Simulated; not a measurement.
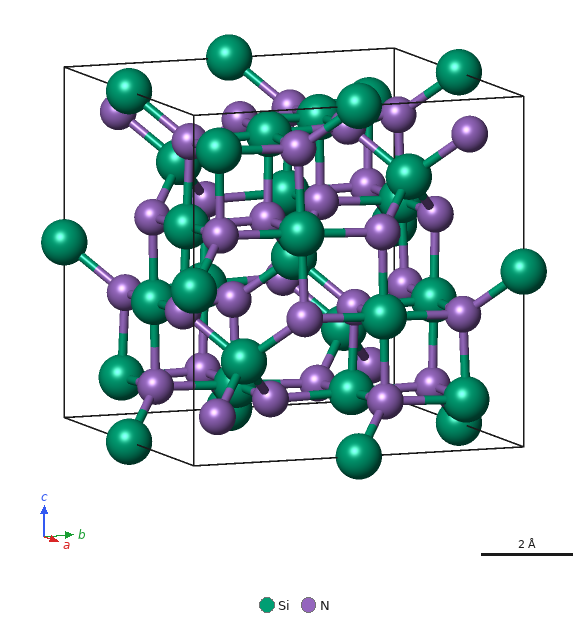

*The structure as given in the input (ball-and-stick view of the cell 4 times as large as that of the calculation, set on its symmetry axes, seen slightly off an axis).*

Near neighbours in the crystal (not all of them lie inside the picture): Si has 6 N at 1.89 Å; Si has 4 N at 1.79 Å; N has 4 Si at 1.79 to 1.89 Å.

## Si3N4: single-point calculation

The run: single-point calculation of Si3N4 (14 atoms in the cell). Method and program: DFT, PBE, plane waves, PAW, no spin polarisation.

The structure derives from a Materials Project entry.

## The input
```yaml
crystal:
  lattice:
    - [0.0, 3.8946186208, 3.8946186208]
    - [3.8946186208, 0.0, 3.8946186208]
    - [3.8946186208, 3.8946186208, 0.0]
  atoms:
    - { symbol: Si, position: [0.125, 0.125, 0.625] }
    - { symbol: Si, position: [0.125, 0.625, 0.125] }
    - { symbol: Si, position: [0.625, 0.125, 0.125] }
    - { symbol: Si, position: [0.125, 0.125, 0.125] }
    - { symbol: Si, position: [0.75, 0.75, 0.75] }
    - { symbol: Si, position: [0.5, 0.5, 0.5] }
    - { symbol: "N", position: [0.3675422917, 0.3675422917, 0.3675422917] }
    - { symbol: "N", position: [0.352626875, 0.8824577083, 0.8824577083] }
    - { symbol: "N", position: [0.8824577083, 0.8824577083, 0.352626875] }
    - { symbol: "N", position: [0.8824577083, 0.352626875, 0.8824577083] }
    - { symbol: "N", position: [0.3675422917, 0.3675422917, 0.897373125] }
    - { symbol: "N", position: [0.3675422917, 0.897373125, 0.3675422917] }
    - { symbol: "N", position: [0.8824577083, 0.8824577083, 0.8824577083] }
    - { symbol: "N", position: [0.897373125, 0.3675422917, 0.3675422917] }
basis:
  ecutwfc: 420
  xc_grid: 2
kpoints:
  mp_grid: { grid: [6, 6, 6] }
hamiltonian:
  xc: pbe
scf:
  occupations: { method: gaussian, width: 0.02 }
  convergence: { dr2_threshold: 1.0e-08 }
output:
  forces: true
  eigenvalues: true
  stress: true
```

Machine: 1 thread of Intel Xeon (Granite Rapids), 192 GiB of memory available, shared host.

Command:
```bash
dft run input.yaml --threads 1 --pin off --max-ram 2560MiB --backend cpu --events-out ev --progress --plain --runs-dir out
```

## Output
```
Warning: output.stress: scf.convergence.dr2_threshold = 1e-8 eV is looser than the 1.4e-9 eV advised for a printed stress (1e-10 eV for each atom of the cell: 14). What an SCF threshold leaves in a stress goes as its square root, and in the free energy as the threshold itself, and one threshold admits the most on a small cell: of the crystals measured, under no hybrid functional and no lock of the moments, on runs that ended without the residual-converged pass, on stresses that held no estimate of that error, the worst erred by over 100 MPa in a component at 1e-7 eV an atom and by under 5 at 1e-10. Set scf.convergence.dr2_threshold to 1.4e-9 eV or tighter. The threshold is an SCF's pass mark: one that does not reach it within its budget of iterations ends unconverged, or closes short of it on a stop that the run arms, and scf.convergence.dr2_threshold's page says what that costs each kind of run
Engine: dft, x86_64-unknown-linux-gnu
Pseudopotentials: kind: paw
Pseudopotential: Si, paw, valence charge 4, recommended cutoff 420 eV (normal), Si.paw
Pseudopotential: N, paw, valence charge 5, recommended cutoff 420 eV (normal), N.paw
Functional definition: PBE
  parameter kappa = 0.804
  parameter beta = 0.06672455060314922
  exchange = pbe_x(kappa = kappa, mu = beta*pi^2/3)
  correlation = pbe_c(beta = beta)
Crystal: 14 atoms, lattice volume = 118.148 Å³
Basis set: ecut = 420 eV, 2277 PW (Γ), exchange–correlation on 80×80×80 points (8 copies of the dense FFT grid, shifted against one another)
Bands: 46, of which v1, the nominal top of the filled ones, is band 32 counted from 1 (31 counted from 0)
Symmetry: 48 space group operations
Space group: Fd-3m (ITA 227), of the structure as read, at distance tolerance 4.9e-5 Å
k-points: 16 of 216
Non-local potential: Si, projectors of the file, l = 0: 2, l = 1: 2, l = 2: 2
Non-local potential: N, projectors of the file, l = 0: 2, l = 1: 2, l = 2: 1
PAW form: soft (Blöchl's): semilocal exchange-correlation on the pseudo side does not see the compensation charge
PAW one-centre angular grid: Si, 110 points (default); XC on 64 Gauss nodes
PAW one-centre angular grid: N, 110 points (default); XC on 64 Gauss nodes
Initial density: superposition of atomic densities (neutral atoms: chi_scale 0, normalization atom), corrected by the library's trained network
Initial wavefunctions: pseudopotential atomic-orbital guess
Functional: x = pbe(κ = 0.804, μ = 0.2195149727645171), c = pbe(β = 0.06672455060314922)
SCF iter   1: F=—  HF=-6899.813441 eV  |F-HF|=—  |Δ(HF+E_count)|=         —  Δρ=4.04e-3  dr2=3.38e-2  ethr=1.77e-3  ⟨swp⟩=10.2  Hψ=4106  notcnv=0  defer=13
preconditioner: auto → Resta (q_TF=auto, 2.463 Å⁻¹)  ε∞=4.4  [insulator: Δε(μ)=3.336 eV  Ē_g=14.861 eV  σ=0.020 eV  W_gap=1.00  n_scr=26 (ndim 8)  ℏωp=27.3 eV  f_vac=0.000  D(μ)=0.00/eV (n_scr^D=0)  ε∞_Penn≈4.4]
SCF iter   2: F=—  HF=-6899.801248 eV  |F-HF|=—  |Δ(HF+E_count)|=   1.22e-2  Δρ=1.67e-3  dr2=5.37e-3  ethr=5.28e-5  ⟨swp⟩=3.1  Hψ=1279  notcnv=0  defer=130
SCF iter   3: F=—  HF=-6899.800717 eV  |F-HF|=—  |Δ(HF+E_count)|=   5.31e-4  Δρ=4.53e-4  dr2=1.40e-4  ethr=8.39e-6  ⟨swp⟩=2.2  Hψ=1111  notcnv=0  defer=34
automatic band count: iteration 3 solves 40 bands in place of 46: the levels show a gap, and the empty bands left out lie too high to hold charge; the band table lists the bands solved (type scf.n_extra_bands for more)
SCF iter   4: F=—  HF=-6899.800779 eV  |F-HF|=—  |Δ(HF+E_count)|=   6.19e-5  Δρ=1.56e-4  dr2=1.75e-5  ethr=2.19e-7  ⟨swp⟩=2.8  Hψ=1150  notcnv=0  defer=34
SCF iter   5: F=—  HF=-6899.800711 eV  |F-HF|=—  |Δ(HF+E_count)|=   6.79e-5  Δρ=1.88e-5  dr2=3.01e-7  ethr=2.73e-8  ⟨swp⟩=2.4  Hψ=1135  notcnv=0  defer=34
SCF iter   6: F=—  HF=-6899.800710 eV  |F-HF|=—  |Δ(HF+E_count)|=   1.04e-6  Δρ=4.31e-6  dr2=1.95e-8  ethr=4.71e-10  ⟨swp⟩=2.0  Hψ=1102  notcnv=0  defer=34
SCF iter   7: F=-6899.800710 eV  HF=-6899.800710 eV  |F-HF|=2.94e-10  |Δ(HF+E_count)|=   5.15e-9  Δρ=6.53e-7  dr2=5.23e-10  ethr=1.56e-11  ⟨swp⟩=8.4  Hψ=2665  notcnv=0
SCF 1 converged in 7 iterations: F = -6899.800710 eV  dr2 = 5.23e-10
  greatest PAW one-centre occupation: 0.789 electrons in one spin orbital (limit 2), on the N atom at site 13 (counted from 0), in its partial waves of l = 0
SCF converged after 7 iterations
Free energy (F): -6899.800710 eV
Harris-Foulkes:  -6899.800710 eV  (|F-HF|=2.94e-10)
Internal energy: -6899.800710 eV  (E = F + TS)
E sigma→0 (E₀):  -6899.800710 eV
Fermi energy:    12.640460 eV
--- Per-component energies (eV) ---
  E_band       = 270.750743
  E_kinetic    = 1360.228533
  E_local      = -1484.074918  (includes V_loc(G=0)·N_el)
  E_nonlocal   = 501.649020
  E_hartree    = 491.974841
  E_xc         = -831.423545
  E_vxc        = -919.179281  (∫ρ·V_xc dr)
  E_paw        = -4098.094597  (= ΣΔE_a)
  E_vpaw       = -171.822959  (= ΣTr[D̂ρ^β])
  E_aug_tail   = 0.000852  (compensation charges beyond the density's cutoff)
  E_ewald      = -2840.060897
  E_smearing   = -0.000000  (= −TS)
  E_closure    = 0.000000  (closes the sum)
  Σ components = -6899.800710   (vs F -6899.800710, Δ=0.00e0)
--- Forces (eV/Å), atoms counted from 1 ---
  atom   1  Si    -0.00000000    -0.00000000    -0.00000000
  atom   2  Si     0.00000000    -0.00000000    -0.00000000
  atom   3  Si     0.00000000    -0.00000000     0.00000000
  atom   4  Si     0.00000000     0.00000000    -0.00000000
  atom   5  Si     0.00000000     0.00000000     0.00000000
  atom   6  Si     0.00000000     0.00000000    -0.00000000
  atom   7  N     -0.00006010    -0.00006010    -0.00006010
  atom   8  N      0.00006010    -0.00006010    -0.00006010
  atom   9  N     -0.00006010    -0.00006010     0.00006010
  atom  10  N     -0.00006010     0.00006010    -0.00006010
  atom  11  N      0.00006010     0.00006010    -0.00006010
  atom  12  N      0.00006010    -0.00006010     0.00006010
  atom  13  N      0.00006010     0.00006010     0.00006010
  atom  14  N     -0.00006010     0.00006010     0.00006010
  max |Σ_I F_I| component: 1.29e-16 eV/Å
--- Stress (GPa, compression-positive) ---
        0.004361      -0.000000      -0.000000
       -0.000000       0.004361       0.000000
       -0.000000       0.000000       0.004361
  P = ⅓ Tr σ = 0.0044 GPa (0.044 kbar)
--- Band table (eV; the first three rows and the last of 16) ---
  k-point 0: bands = ["-7.7858", "-4.5156", "-3.5962", "-3.5962", "-3.5962", "-2.6382", "-2.6382", "-2.6382", "0.5190", "1.5455", "2.1148", "2.1148", "2.1148", "3.7999", "3.7999", "6.8054", "6.8054", "6.8054", "8.6481", "8.6481", "8.6481", "9.0978", "9.0978", "9.0978", "10.1931", "10.1931", "10.8125", "10.8125", "10.8125", "10.9283", "10.9283", "10.9283", "14.3114", "14.3114", "14.3114", "15.8420", "16.9114", "17.7441", "18.4782", "18.4782"]
  k-point 1: bands = ["-7.6385", "-4.6910", "-3.9160", "-3.5693", "-3.5693", "-2.7497", "-2.7407", "-2.7407", "0.8843", "1.8510", "2.3148", "2.3148", "2.6930", "4.0546", "4.0546", "6.3167", "6.7358", "6.7358", "8.2520", "8.2520", "8.5409", "8.7315", "9.0047", "9.0047", "9.9364", "9.9364", "10.1915", "10.5781", "10.5781", "10.6744", "10.8871", "10.8871", "14.7030", "14.8148", "14.8148", "16.3475", "17.2986", "18.1974", "18.9080", "18.9080"]
  k-point 2: bands = ["-7.2197", "-5.4162", "-4.0841", "-3.4812", "-3.4812", "-3.0309", "-2.9729", "-2.9729", "1.6181", "2.5324", "2.8583", "2.8583", "4.0493", "4.4676", "4.4676", "5.5303", "6.5202", "6.5202", "7.2871", "7.8767", "7.8767", "8.5218", "8.5218", "8.5698", "8.9400", "9.2422", "9.2422", "10.3602", "10.4521", "10.4521", "10.7546", "10.7546", "15.4155", "15.8605", "15.8605", "17.4684", "17.6282", "18.6608", "18.6608", "18.8578"]
  k-point 15: bands = ["-6.0820", "-6.0820", "-4.7868", "-4.7868", "-3.3138", "-3.3138", "-2.6098", "-2.6098", "3.1907", "3.1907", "3.9297", "3.9297", "4.8243", "4.8243", "5.5196", "5.5196", "5.7883", "5.7883", "6.6406", "6.6406", "7.2988", "7.2988", "7.6098", "7.6098", "8.8949", "8.8949", "9.2465", "9.2465", "9.7658", "9.7658", "10.3675", "10.3675", "17.6332", "17.6332", "18.0180", "18.0180", "18.8447", "18.8447", "19.7009", "19.7009"]
```

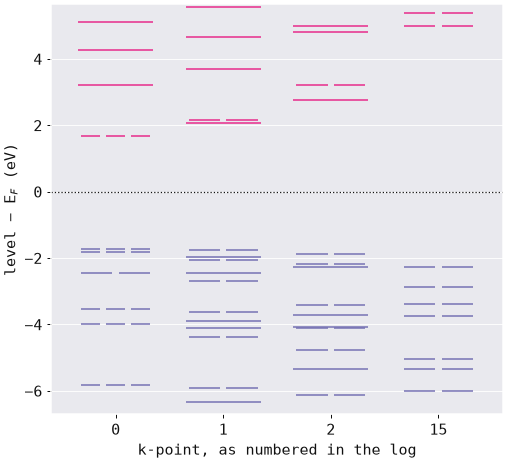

*Kohn–Sham levels near the Fermi level (dotted) at the few k-points that the log prints; levels within 0.02 eV of each other stand side by side.*

Among these points the highest filled and lowest empty levels are 3.38 eV apart; the gap on the full mesh, 3.34 eV, has an edge at a point that isn't printed.

## Results in brief

- outcome: converged
- space group (tolerance 0.01 Å): Fd-3m (227)
- electrons treated: 64
- free energy: −6899.8007 eV
- Fermi energy: 12.640 eV
- gap on the k-point mesh: 3.34 eV
- pressure: 0.00 GPa
- largest force (length of the vector): under 0.001 eV/Å
- wall time: 3.2 s
- peak memory: 0.43 GiB

## Remarks

Settings chosen away from the usual ones: basis.xc_grid set to 2; scf.convergence.dr2_threshold set to 1e-08. Warnings of the run: the SCF threshold is looser than advised for the printed stress.
